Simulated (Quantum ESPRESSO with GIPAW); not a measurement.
## HfO2: NMR parameters from first principles

Aim: the magnetic shielding of every site in HfO2.

Main program and level: Quantum ESPRESSO with GIPAW 8.0dev (patched build); DFT, PBEsol, plane-wave PAW (pslibrary 1.0.0 recipes), scalar-relativistic, GIPAW; a patched development version of the program.

**1. Starting point**

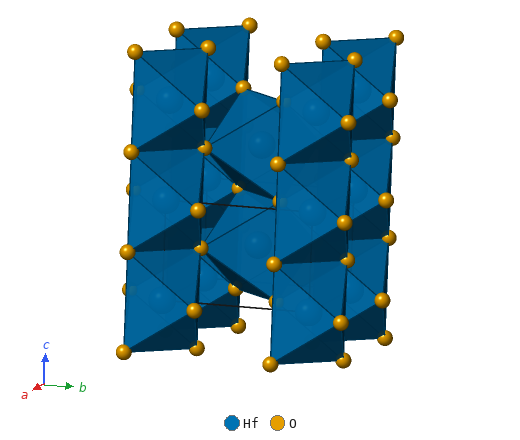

The cell as given, slightly off an axis (hafnium blue, oxygen orange). 1×1×2 cells are drawn. Some periodic images of atoms are drawn too.

Coordinates:

```cif
data_structure
_symmetry_space_group_name_H-M 'P 1'
_symmetry_Int_Tables_number 1
_cell_length_a 4.8135
_cell_length_b 4.8135
_cell_length_c 3.2054
_cell_angle_alpha 90.000
_cell_angle_beta 90.000
_cell_angle_gamma 90.000
_cell_volume 74.27
loop_
_atom_site_label
_atom_site_type_symbol
_atom_site_fract_x
_atom_site_fract_y
_atom_site_fract_z
_atom_site_occupancy
Hf1 Hf 0.50000 0.50000 0.50000 1
Hf2 Hf 0.00000 0.00000 0.00000 1
O3 O 0.80593 0.19407 0.50000 1
O4 O 0.69407 0.69407 0.00000 1
O5 O 0.30593 0.30593 0.00000 1
O6 O 0.19407 0.80593 0.50000 1
```

The cell is a computed entry of the Materials Project; it need not be the form that is stable at ambient conditions.

This structure had its atoms relaxed beforehand (DFT, PBEsol, plane-wave PAW (pslibrary 1.0.0 recipes), Quantum ESPRESSO with GIPAW), starting from the database entry, since shieldings follow bond lengths closely.

**2. Ground state**

First the ground state. The response equations take the occupied wavefunctions as exact, so conv_thr is set much tighter than for an energy. No empty states are asked for: the response is solved without them. The mesh has a spacing of 0.33 Å⁻¹ at most. The PAW files were made with ld1.x from the pslibrary 1.0.0 recipes, with GIPAW reconstruction switched on.

scf.in reads:

```
&control
  calculation = 'scf'
  prefix = 'x'
  outdir = './tmp/'
  pseudo_dir = './'
/
&system
  ibrav = 0
  nat = 6
  ntyp = 2
  ecutwfc = 55
  ecutrho = 330
  nbnd = 24
/
&electrons
  conv_thr = 1.0d-10
  mixing_beta = 0.7
  electron_maxstep = 100
/
ATOMIC_SPECIES
  Hf 178.490 Hf.pbesol-spn-kjpaw_psl.1.0.0-gipaw.UPF
  O 15.999 O.pbesol-n-kjpaw_psl.1.0.0-gipaw.UPF
CELL_PARAMETERS angstrom
  4.81353299 0.00000000 0.00000000
  0.00000000 4.81353299 0.00000000
  0.00000000 0.00000000 3.20541541
ATOMIC_POSITIONS crystal
  Hf 0.50000000 0.50000000 0.50000000
  Hf 0.00000000 0.00000000 0.00000000
  O 0.80592945 0.19407055 0.50000000
  O 0.69407055 0.69407055 -0.00000000
  O 0.30592945 0.30592945 0.00000000
  O 0.19407055 0.80592945 0.50000000
K_POINTS automatic
  4 4 6 0 0 0
```

On the command line:

```bash
$ mpirun -np 4 pw.x -nk 4 -in scf.in > scf.out
```

What it wrote:

```text
using ibrav=0 with symmetry is DISCOURAGED, use correct ibrav instead

     bravais-lattice index     =            0
     lattice parameter (alat)  =       9.0963  a.u.
     unit-cell volume          =     501.1974 (a.u.)^3
     number of atoms/cell      =            6
     number of atomic types    =            2
     number of electrons       =        48.00
     number of Kohn-Sham states=           24
     kinetic-energy cutoff     =      55.0000  Ry
     charge density cutoff     =     330.0000  Ry
     scf convergence threshold =      1.0E-10
     mixing beta               =       0.7000
     number of iterations used =            8  plain     mixing
     Exchange-correlation= SLA-PW-PSX-PSC
                           (   1   4  10   8   0   0   0)
[...]
Hf               12.00   178.49000     Hf( 1.00)
     O                 6.00    15.99900     O ( 1.00)

     16 Sym. Ops., with inversion, found ( 8 have fractional translation)
[...]
number of k points=    24
[...]
Dense  grid:    50755 G-vectors     FFT dimensions: (  54,  54,  36)

     Smooth grid:    27693 G-vectors     FFT dimensions: (  48,  48,  30)

     Initial potential from superposition of free atoms

     starting charge      47.9965, renormalised to      48.0000
     Starting wfcs are   36 randomized atomic wfcs

     Self-consistent Calculation

     iteration #  1     ecut=    55.00 Ry     beta= 0.70
     Davidson diagonalization with overlap
     ethr =  1.00E-02,  avg # of iterations =  1.0

     total energy              =   -1538.69936209 Ry
     estimated scf accuracy    <       2.16222787 Ry

     iteration #  2     ecut=    55.00 Ry     beta= 0.70
     Davidson diagonalization with overlap
     ethr =  4.50E-03,  avg # of iterations =  6.4

     total energy              =   -1539.60973425 Ry
     estimated scf accuracy    <       2.46351513 Ry

     iteration #  3     ecut=    55.00 Ry     beta= 0.70
     Davidson diagonalization with overlap
     ethr =  4.50E-03,  avg # of iterations =  2.0

     total energy              =   -1539.49430196 Ry
     estimated scf accuracy    <       0.48396250 Ry

[...]
total energy              =   -1539.95749792 Ry
[...]
iteration # 47     ecut=    55.00 Ry     beta= 0.70
     Davidson diagonalization with overlap
     ethr =  3.75E-13,  avg # of iterations =  1.0

     total energy              =   -1539.95749792 Ry
     estimated scf accuracy    <          2.4E-10 Ry

     iteration # 48     ecut=    55.00 Ry     beta= 0.70
     Davidson diagonalization with overlap
     ethr =  3.75E-13,  avg # of iterations =  1.0

     End of self-consistent calculation
     [one-electron energies left out]

!    total energy              =   -1539.95749792 Ry
     total all-electron energy =    -60896.956054 Ry
     estimated scf accuracy    <          9.0E-11 Ry

     The total energy is the sum of the following terms:
     one-electron contribution =     -78.15443418 Ry
     hartree contribution      =      67.98442928 Ry
     xc contribution           =    -112.13362378 Ry
     ewald contribution        =    -250.18588634 Ry
     one-center paw contrib.   =   -1167.46798291 Ry

     convergence has been achieved in  48 iterations
[...]
JOB DONE.
```

It took 61 s on 4 MPI ranks of Arm Neoverse V2, shared host; peak memory 0.63 GiB; 4.1 min of CPU time.

It converged in 48 cycles to an estimated accuracy of 9e-11 Ry, on 24 irreducible k-points.

**3. Shieldings**

The job finds the current that a weak uniform field induces (applied as a long wave, q_gipaw) and the field that this current makes at each nucleus. On atoms with p or d valence electrons much of the paramagnetic part arises close to the nucleus, where the PAW partial waves rebuild the true states. pawproj makes the reconstruction use the PAW data sets' own projectors.

nmr.in reads:

```
&inputgipaw
  job = 'nmr'
  prefix = 'x'
  tmp_dir = './tmp/'
  restart_mode = 'from_scratch'
  verbosity = 'low'
  q_gipaw = 0.01
  spline_ps = .true.
  conv_threshold = 1.0d-11
  use_nmr_macroscopic_shape = .false.
  pawproj(1) = .true.
  pawproj(2) = .true.
/
```

On the command line:

```bash
$ mpirun -np 4 gipaw.x -in nmr.in > nmr.out
```

What it wrote:

```text
[banner, memory and clock lines left out]
[a note of our patched build left out]

     Parallelizing q-star over 1 images

     IMPORTANT: XC functional enforced from input :
     Exchange-correlation= PBESOL
                           (   1   4  10   8   0   0   0)
     Any further DFT definition will be discarded
     Please, verify this is what you really want

[...]
projs nearly linearly dependent: l=0  n1,n2= 1, 2  s=  0.99147125
[...]
alpha_pv=    120.6355 eV

     spline_ps is .false., expect some extrapolation errors

     q-space interpolation up to    66.00 Rydberg

     GIPAW job: nmr
     NMR macroscopic correction: no
[...]
Computing the magnetic susceptibility     isolve=0    ethr=  0.1000E-10
     Starting from scratch
     k-point #    1 of    24      pool #  1    cpu time:       0.8
[...]
End of magnetic susceptibility calculation

     f-sum rule (1st term):
           -50.1906          0.0000          0.0000
             0.0000        -50.1906          0.0000
             0.0000          0.0000        -50.1990

     f-sum rule (2nd term):
            -0.9091          0.0000          0.0000
             0.0000         -0.9091          0.0000
             0.0000          0.0000         -0.9100

     f-sum rule (should be   -51.0952):
           -51.0997          0.0000          0.0000
             0.0000        -51.0997          0.0000
             0.0000          0.0000        -51.1091

[... susceptibilities left out ...]
     Contributions to the NMR chemical shifts: -------------------------------

     Macroscopic shape contribution in ppm:                    0.00
             0.0000          0.0000          0.0000
             0.0000          0.0000          0.0000
             0.0000          0.0000          0.0000

     Core contribution in ppm:

     Atom  1  Hf  pos: (  0.500000  0.500000  0.332959)  core sigma:        8991.76
     Atom  2  Hf  pos: (  0.000000  0.000000  0.000000)  core sigma:        8991.76
     Atom  3  O   pos: (  0.805929  0.194071  0.332959)  core sigma:         270.50
     Atom  4  O   pos: (  0.694071  0.694071  0.000000)  core sigma:         270.50
     Atom  5  O   pos: (  0.305929  0.305929  0.000000)  core sigma:         270.50
     Atom  6  O   pos: (  0.194071  0.805929  0.332959)  core sigma:         270.50

     Bare contribution in ppm:

     Atom  1  Hf  pos: (  0.500000  0.500000  0.332959)  bare sigma:          25.43
[...]
Atom  2  Hf  pos: (  0.000000  0.000000  0.000000)  bare sigma:          25.43
[...]
Atom  3  O   pos: (  0.805929  0.194071  0.332959)  bare sigma:         -36.53
[...]
Atom  4  O   pos: (  0.694071  0.694071  0.000000)  bare sigma:         -36.53
[...]
Atom  5  O   pos: (  0.305929  0.305929  0.000000)  bare sigma:         -36.53
[...]
Atom  6  O   pos: (  0.194071  0.805929  0.332959)  bare sigma:         -36.53
[...]
Diamagnetic contribution in ppm:

     Atom  1  Hf  pos: (  0.500000  0.500000  0.332959)  dia sigma:         -47.04
[...]
Atom  2  Hf  pos: (  0.000000  0.000000  0.000000)  dia sigma:         -47.04
[...]
Atom  3  O   pos: (  0.805929  0.194071  0.332959)  dia sigma:          17.72
[...]
Atom  4  O   pos: (  0.694071  0.694071  0.000000)  dia sigma:          17.72
[...]
Atom  5  O   pos: (  0.305929  0.305929  0.000000)  dia sigma:          17.72
[...]
Atom  6  O   pos: (  0.194071  0.805929  0.332959)  dia sigma:          17.72
[...]
Paramagnetic contribution in ppm:

     Atom  1  Hf  pos: (  0.500000  0.500000  0.332959)  para sigma:       -6862.05
[...]
Atom  2  Hf  pos: (  0.000000  0.000000  0.000000)  para sigma:       -6862.05
[...]
Atom  3  O   pos: (  0.805929  0.194071  0.332959)  para sigma:        -158.51
[...]
Atom  4  O   pos: (  0.694071  0.694071  0.000000)  para sigma:        -158.51
[...]
Atom  5  O   pos: (  0.305929  0.305929  0.000000)  para sigma:        -158.51
[...]
Atom  6  O   pos: (  0.194071  0.805929  0.332959)  para sigma:        -158.51
[...]
Paramagnetic US occ-occ contribution in ppm:

     Atom  1  Hf  pos: (  0.500000  0.500000  0.332959)  para_oo sigma:         -30.14
[...]
Atom  2  Hf  pos: (  0.000000  0.000000  0.000000)  para_oo sigma:         -30.14
[...]
Atom  3  O   pos: (  0.805929  0.194071  0.332959)  para_oo sigma:          -0.00
[...]
Atom  4  O   pos: (  0.694071  0.694071  0.000000)  para_oo sigma:          -0.00
[...]
Atom  5  O   pos: (  0.305929  0.305929  0.000000)  para_oo sigma:          -0.00
[...]
Atom  6  O   pos: (  0.194071  0.805929  0.332959)  para_oo sigma:          -0.00
[...]
Paramagnetic US L_R Q_R contribution in ppm:

     Atom  1  Hf  pos: (  0.500000  0.500000  0.332959)  para_lq sigma:        2826.62
[...]
Atom  2  Hf  pos: (  0.000000  0.000000  0.000000)  para_lq sigma:        2826.62
[...]
Atom  3  O   pos: (  0.805929  0.194071  0.332959)  para_lq sigma:        -205.86
[...]
Atom  4  O   pos: (  0.694071  0.694071  0.000000)  para_lq sigma:        -205.86
[...]
Atom  5  O   pos: (  0.305929  0.305929  0.000000)  para_lq sigma:        -205.86
[...]
Atom  6  O   pos: (  0.194071  0.805929  0.332959)  para_lq sigma:        -205.86
[...]
Total NMR chemical shifts in ppm: ---------------------------------------
     (adopting the Simpson convention for anisotropy and asymmetry)-----------

     Atom  1  Hf  pos: (  0.500000  0.500000  0.332959)  Total sigma:        4904.58
          4911.7724       -341.1606          0.0000
          -341.1606       4911.7724          0.0000
             0.0000         -0.0000       4890.1838

     Hf      1    anisotropy:    522.54    eta:    0.9174
[...]
Atom  2  Hf  pos: (  0.000000  0.000000  0.000000)  Total sigma:        4904.58
[... its tensor is left out ...]
     Atom  3  O   pos: (  0.805929  0.194071  0.332959)  Total sigma:        -112.68
          -116.9359       -109.3373         -0.0000
          -109.3373       -116.9359         -0.0000
            -0.0000         -0.0000       -104.1554

     O       3    anisotropy:   -170.40    eta:    0.8500
[...]
Atom  4  O   pos: (  0.694071  0.694071  0.000000)  Total sigma:        -112.68
[... its tensor is left out ...]
     Atom  5  O   pos: (  0.305929  0.305929  0.000000)  Total sigma:        -112.68
[... its tensor is left out ...]
     Atom  6  O   pos: (  0.194071  0.805929  0.332959)  Total sigma:        -112.68
[... its tensor is left out ...]
```

Run time: 4.8 min. Hardware: 4 MPI ranks; peak memory 0.33 GiB; 19 min of CPU time.

The f-sum rule is met to 0.014 of 51.1 (0.03 %). Converged shieldings require that this miss be small, but a small miss does not prove them.

From the symmetric part of each tensor, with principal values σ11 ≤ σ22 ≤ σ33: σ_iso is their mean, the span is σ33 − σ11 and the skew 3(σ_iso − σ22)/span. (gipaw.x prints an anisotropy in another convention.)

```csv
site,atom no.,atoms in cell,σ_iso (ppm),span (ppm),skew
Hf,1,2,4905,682,0.06
O,3,4,-112.7,218.7,-0.12
```

The macroscopic shape term is switched off. For a spherical sample the valence susceptibility of this run would add about 5 ppm to every site, a rough estimate, since the susceptibility converges slowly and lacks part of the PAW terms. Differences within the crystal don't depend on it, but shieldings of different compounds can't be compared to better than a few ppm without it.

In this run the largest span among the lighter atoms is that of O (site symmetry m2m), with principal values -226.3, -104.2 and -7.6 ppm.

How the isotropic values are made up (ppm). The core part is that of the free atom's core; bare is the current of the smooth valence states; the last two are what the PAW spheres add to the diamagnetic and the paramagnetic current:

```csv
site,core,bare,"reconstruction, dia","reconstruction, para"
Hf,8991.8,25.4,-47.0,-4065.6
O,270.5,-36.5,17.7,-364.4
```

17O and 177Hf also have a quadrupolar coupling here. It is not given: on PAW files the efg job of this gipaw.x leaves out the augmentation charge of neighbouring atoms and can miss by tens of per cent.

**4. From shieldings to shifts**

Covalently bonded atoms count as neighbours within 1.18 times the sum of their radii. Otherwise a cation's neighbours lie within 1.2 times its shortest bond (1.3 for large cations, each anion's radius taken off where they differ), and an anion's are the cations that count it.

```csv
site,atom no.,atoms in cell,surroundings,bonds (Å),σ_iso (ppm)
Hf,1,2,HfO6,2.08 to 2.08,4905
O,3,4,bound to Hf3,2.08 to 2.08,-112.7
```

**5. Summary of results**

```yaml
17o_shielding_without_shape_term: -112.7 ppm
177hf_shielding_without_shape_term: 4905 ppm
```

What this shows: 17O has one site (bound to Hf3), with isotropic shielding -112.7 ppm (shape term left out). A shift needs a reference, δ = σ_ref − σ, fixed on measured compounds; for 17O of this kind at this level too few were at hand, or they scattered too widely about a line, so none is given. No sound run at another cutoff or mesh is at hand, so convergence rests on the f-sum rule and on experience with these files. Spin-orbit coupling is missing, which matters for Hf and for the light atoms bound to such centres. The scalar-relativistic files are used with non-relativistic response operators, which weighs most on the heavy atoms' own shieldings. This build of gipaw.x prints that it is not audited and that its numbers are no references by themselves. It also reports spline_ps as false although the input sets it; why was not traced.

[Banner, clock, file and message-heading lines were taken out of the pw.x and gipaw.x logs.]

[Logs are printed without paths, hosts, clocks, repeated set-up lines and the standing remarks that a program may print on its own settings, such as how far it seeks lower states.]

[Hosts, paths, dates, database ids (printed as entryN), source tags and the programs' standing remarks are cut or masked in the printed files.]

[Where no reference line passes its bar on scatter, no shift is given, so a measured shift of this compound may stand uncompared.]
